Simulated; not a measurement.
## Run report: AlSiH3F2, single-point calculation

- system: AlSiH3F2
- method: RKS PBE0-D4/def2-TZVPP

The geometry comes from this level: PBE0-D4/def2-TZVP.

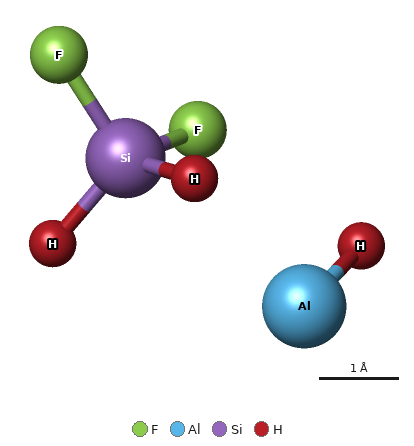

**Figure 1.** The structure (ball-and-stick view, seen at a tilt). Sticks mark near contacts.

**Input file**
```yaml
crystal:
  periodic: [false, false, false]
  atoms:
    - {symbol: F, position_ang: [1.416647, -2.281278, 1.929239]}
    - {symbol: Al, position_ang: [-0.172522, 1.180791, -1.094482]}
    - {symbol: Si, position_ang: [0.487265, -1.258984, 1.149861]}
    - {symbol: F, position_ang: [1.468794, -0.480720, 0.139449]}
    - {symbol: H, position_ang: [1.144240, 1.707588, -1.937818]}
    - {symbol: H, position_ang: [-0.061589, -0.292364, 2.114457]}
    - {symbol: H, position_ang: [-0.494374, -2.021773, 0.362104]}
basis:
  gaussian: {orbitals: def2-TZVPP}
hamiltonian: {xc: pbe0, dispersion: d4}
output: {orbitals: {seedname: orbitals}}
```

Run on 2 threads of AMD EPYC, 31 GiB of memory available, shared host.

Command:
```bash
dft run in.yaml --threads 2 --pin off --events-out ev --progress --plain --max-ram 4352MiB
```

**What the program printed**
```
Functional definition: PBE0
  name "PBE0"
  cite "Adamo & Barone, J. Chem. Phys. 110, 6158 (1999) doi:10.1063/1.478522"
  cite "Perdew, Burke & Ernzerhof, Phys. Rev. Lett. 77, 3865 (1996) doi:10.1103/PhysRevLett.77.3865"
  parent pbe
  parameter a = 0.25
  parameter kappa = 0.804
  parameter beta = 0.06672455060314922
  exchange = (1 - a)*pbe_x(kappa = kappa, mu = beta*pi^2/3) + a*exact_x
  correlation = pbe_c(beta = beta)
1080 factors; their error is unknown
mean field evaluation 1: about -19947.4999 eV, gradient 4.2e1 eV
mean field evaluation 2: about -19944.5501 eV, gradient 6.4e1 eV
mean field evaluation 4: about -19950.1237 eV, gradient 1.1e0 eV
mean field evaluation 8: about -19950.1723 eV, gradient 2.6e-2 eV
mean field -19950.17226593 eV, -733.1553080605 hartree, gradient 7.0e-5 eV, S^2 0.000000; 0 other end points of the search recorded, 0 dependent functions left out
reference -19950.17229821 eV, -733.1553092467 hartree; 24, 24 occupied and 164, 164 virtual orbitals, 1080 factors
Total energy: -19950.29787403 eV, -733.1599240729 hartree
```

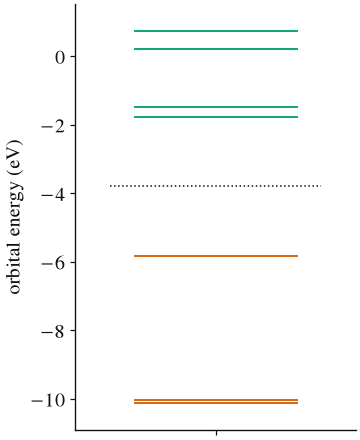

**Figure 2.** Orbital energies near the frontier; the dotted line parts filled from empty levels, and levels within 0.02 eV of each other stand side by side. Highest filled −5.82 eV, lowest empty −1.77 eV, 4.05 eV apart.

**Key numbers**

| quantity | value |
| --- | --- |
| outcome | converged |
| total energy | −19950.2979 eV |
| mean-field energy | −19950.1723 eV |
| dispersion energy | −0.1256 eV |
| SCF solution under orbital rotations | stable |
| HOMO | −5.82 eV |
| LUMO | −1.77 eV |
| wall time | 1 s (CPU time 1.9 s) |
| peak memory | 0.42 GiB |
